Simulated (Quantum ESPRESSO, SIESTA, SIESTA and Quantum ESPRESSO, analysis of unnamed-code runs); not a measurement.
# Levels of V_B in BP (F-43m), rung by rung (SIESTA and Quantum ESPRESSO)

Question: at which Fermi levels does V_B in BP (F-43m) change its charge, and how much of the answer depends on the basis, the mesh and the program? The model is a cell of 54 host atoms with 1 B taken out.

Main program and level: SIESTA and Quantum ESPRESSO; SIESTA numerical-orbital DFT, PBEsol, DZP basis, PseudoDojo 0.4.1 potentials converted to PSML; charged supercells in a uniform background, point-charge correction with alignment at far sites.

## 1. The structure

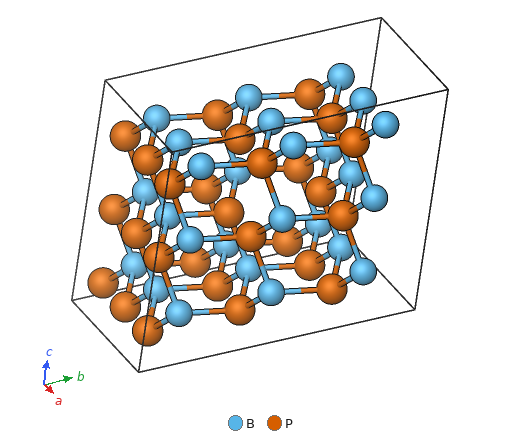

The cell as given, slightly off an axis (boron blue, phosphorus orange).

The cell holds 53 atoms: 26 B and 27 P. Cell: a = 9.661 Å, b = 9.661 Å, c = 9.661 Å, α = 60.0°, β = 60.0°, γ = 60.0°. It derives from BP (space group F-43m). Nearest the centre at fractional (0.667, 0.333, 0.667): P22 at 1.97 Å, P24 at 1.97 Å, P40 at 1.97 Å, P28 at 1.97 Å, B43 at 3.22 Å, B11 at 3.22 Å, B41 at 3.22 Å, B45 at 3.22 Å.

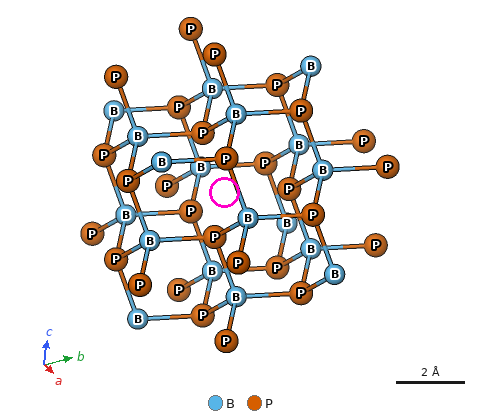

The atoms within 5 Å of the centre. A ring marks the centre wherever it is empty.

Coordinates:

```xyz
53
Lattice="0.0000 6.8314 6.8314 6.8314 0.0000 6.8314 6.8314 6.8314 0.0000" Properties=species:S:1:pos:R:3 pbc="T T T"
B     0.0000    0.0000    0.0000
P     3.4157    3.4157    3.4157
B     2.2771    2.2771    0.0000
P     5.6928    5.6928    3.4157
B     4.5542    4.5542    0.0000
P     7.9699    7.9699    3.4157
B     2.2771    0.0000    2.2771
P     5.6928    3.4157    5.6928
B     4.5542    2.2771    2.2771
P     7.9699    5.6928    5.6928
B     6.8313    4.5542    2.2771
P    10.2470    7.9699    5.6928
B     4.5542    0.0000    4.5542
P     7.9699    3.4157    7.9699
B     6.8313    2.2771    4.5542
P    10.2470    5.6928    7.9699
B     9.1085    4.5542    4.5542
P    12.5242    7.9699    7.9699
B     0.0000    2.2771    2.2771
P     3.4157    5.6928    5.6928
B     2.2771    4.5542    2.2771
P     5.6928    7.9699    5.6928
B     4.5542    6.8313    2.2771
P     7.9699   10.2470    5.6928
B     2.2771    2.2771    4.5542
P     5.6928    5.6928    7.9699
B     4.5542    4.5542    4.5542
P     7.9699    7.9699    7.9699
B     6.8313    6.8313    4.5542
P    10.2470   10.2470    7.9699
B     4.5542    2.2771    6.8313
P     7.9699    5.6928   10.2470
B     6.8313    4.5542    6.8313
P    10.2470    7.9699   10.2470
B     9.1084    6.8313    6.8313
P    12.5242   10.2470   10.2470
B     0.0000    4.5542    4.5542
P     3.4157    7.9699    7.9699
B     2.2771    6.8313    4.5542
P     5.6928   10.2470    7.9699
B     4.5542    9.1085    4.5542
P     7.9699   12.5242    7.9699
B     2.2771    4.5542    6.8313
P     5.6928    7.9699   10.2470
B     4.5542    6.8313    6.8313
P     7.9699   10.2470   10.2470
P    10.2470   12.5242   10.2470
B     4.5542    4.5542    9.1085
P     7.9699    7.9699   12.5242
B     6.8313    6.8313    9.1084
P    10.2470   10.2470   12.5242
B     9.1084    9.1084    9.1084
P    12.5242   12.5242   12.5242
```

Known beforehand: the electronic dielectric constant, 9.44, and the static one, 9.57, from a response run on this crystal (DFPT, PBEsol, Quantum ESPRESSO) at that run's own cell.

The cell's shortest repeat is 9.7 Å.

The primitive cell was relaxed at this level beforehand, to 23.61 Å³.

The defect-free supercell was relaxed beforehand, from displaced atoms: they ended at most 0.01 Å from the sites they started about, so the symmetric structure holds.

## 2. Band edges

Levels are counted from the valence top, which comes from the unit cell, dense mesh; the energy of the host comes from the defect-free supercell at the defects' own k-points, so that the host's part of the sampling error cancels.

The input, host.fdf:

```
SystemName                      BP
SystemLabel                     host
NumberOfSpecies                 2
NumberOfAtoms                   2
%block ChemicalSpeciesLabel
  1    5 B
  2   15 P
%endblock ChemicalSpeciesLabel
LatticeConstant                 1.0 Ang
%block LatticeVectors
    -0.000003000     2.277117000     2.277117000
     2.277117000    -0.000003000     2.277117000
     2.277117000     2.277117000    -0.000003000
%endblock LatticeVectors
AtomicCoordinatesFormat         Fractional
%block AtomicCoordinatesAndAtomicSpecies
    -0.000003733    -0.000003733    -0.000003733  1
     0.750003678     0.750003678     0.750003678  2
%endblock AtomicCoordinatesAndAtomicSpecies
%block kgrid.MonkhorstPack
   12   0   0  0.00
    0  12   0  0.00
    0   0  12  0.00
%endblock kgrid.MonkhorstPack
XC.Functional                   GGA
XC.Authors                      PBEsol
PAO.BasisSize                   DZP
PAO.EnergyShift                 0.005 Ry
Mesh.Cutoff                     300 Ry
OccupationFunction              FD
ElectronicTemperature           0.01 eV
MaxSCFIterations                150
SCF.MustConverge                true
SCF.Mixer.Method                Pulay
SCF.Mixer.Weight                0.2
SCF.Mixer.History               10
SCF.DM.Tolerance                1.0e-4
SCF.H.Tolerance                 1.0e-3 eV
WriteForces                     true
Charge.Mulliken                 end
```

Started as:

```bash
$ OMP_NUM_THREADS=1 siesta host.fdf > host.out
```

The program printed:

```text
Version         : 5.4.2

                           ***********************
                           *  WELCOME TO SIESTA  *
                           ***********************

[...]
reinit: Reading from file host.fdf

reinit: -----------------------------------------------------------------------
reinit: System Name: BP
reinit: -----------------------------------------------------------------------
reinit: System Label: host
reinit: -----------------------------------------------------------------------

initatom: Reading input for the pseudopotentials and atomic orbitals ----------
Species number:   1 Atomic number:    5 Label: B
Species number:   2 Atomic number:   15 Label: P

[... pseudopotential checks and orbital generation ...]

prinput: Basis input

PAO.BasisType split

%block ChemicalSpeciesLabel
    1    5 B                       # Species index, atomic number, species label
    2   15 P                       # Species index, atomic number, species label
%endblock ChemicalSpeciesLabel

%block PAO.Basis                 # Define Basis set
# WARNING: This information might be incomplete!
[...]
(Free)E + p*V (eV/cell)     -268.8399
Target enthalpy (eV/cell)     -268.8331
[...]
siesta: Final energy (eV):
siesta:  Band Struct. =     -95.648576
siesta:       Kinetic =     123.568275
siesta:       Hartree =      16.654660
siesta:         Exch. =     -78.793636
siesta:         Corr. =     -10.728831
siesta:   Exch.-corr. =     -89.522468
siesta:  Ion-electron =    -151.401772
siesta:       Ion-ion =    -168.131831
siesta:         Total =    -268.833135
siesta:         Fermi =      -4.924779
[...]
siesta: Stress tensor (static) (eV/Ang**3):
siesta:     0.000284   -0.000013   -0.000013
siesta:    -0.000013    0.000284   -0.000013
siesta:    -0.000013   -0.000013    0.000284
[...]
siesta: Cell volume =         23.614942 Ang**3
[...]
siesta: Pressure (static):
siesta:                Solid            Molecule  Units
siesta:          -0.00000310         -0.00000195  Ry/Bohr**3
siesta:          -0.00028447         -0.00017932  eV/Ang**3
siesta:          -0.45577181         -0.28729665  kBar
[...]
mulliken: Qtot =        8.000

Mulliken Atomic Populations:
Atom #   charge [q] valence [e]  Species
     1    -0.480469    3.480469  B
     2     0.480469    4.519531  P
 Total     0.000000

Job completed
```

Elapsed: 22 s, on 1 MPI rank of Arm Neoverse V2, shared host; peak memory 0.19 GiB.

The gap at this level is 1.15 eV.

Test of the sampling: at one point at (¼, ¼, ¼) the host's energy lies 152 meV an atom above its value on the primitive cell's dense mesh, too far, so all defect runs take a 2×2×2 mesh.

[end of part 1 of 6]

[Logs are printed without paths, hosts, clocks, repeated set-up lines and the standing remarks that a program may print on its own settings, such as how far it seeks lower states.]

[Hosts, paths, dates, database ids (printed as entryN), source tags and the programs' standing remarks are cut or masked in the printed files.]

[For some hosts the program warned that the k-mesh of the response run may be too coarse for force constants and the static dielectric constant; such warnings are not shown here.]

[Charge tables in the logs are Mulliken or Hirshfeld populations, whose sizes and signs can differ; where basis functions stand at a vacancy, SIESTA counts their charge against the missing atom's valence.]

[In relaxation paths of CP2K, step 0 can be the structure after the first move, since the trajectory file begins there, and the last row can be the final structure solved once more.]

[This study's Quantum ESPRESSO runs used version 7.5.]
